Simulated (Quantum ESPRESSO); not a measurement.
# Surface and inner atoms of Al: density of states

A free-standing slab of Al with (211) faces, 24 atomic layers thick. Calculated in Quantum ESPRESSO with the PBEsol functional (a plane-wave cutoff of 544 eV and 16 × 16 × 1 k-points). Curves are smoothed (Gaussian, σ = 0.15 eV).

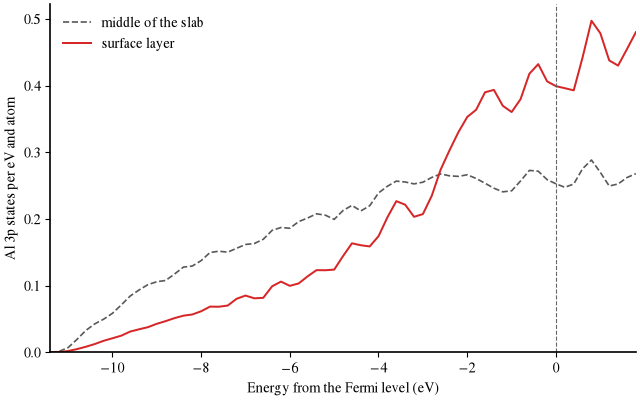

In the range drawn the filled Al 3p states of a surface atom lie at −3.06 eV on average, those of an atom in the middle of the slab at −4.27 eV. At the Fermi level the surface atom has 0.40 Al 3p states per eV, the inner one 0.25.

So thin a slab has no true bulk in its middle.

Measured cost of this study's runs, whether or not they are used above (PBEsol, Al, 24 atoms, k-mesh 16×16×1, cutoff 544.2 eV), all on 4 MPI ranks of Arm Neoverse V2, shared host:

| program | run | wall time |
| --- | --- | --- |
| Quantum ESPRESSO's pw.x | SCF | 19 min |
| Quantum ESPRESSO's projwfc.x | projections | 14 s |

Each time is that of one step. Some steps read the files of earlier runs, which need not all be listed here.

[This study's Quantum ESPRESSO runs used version 7.5.]
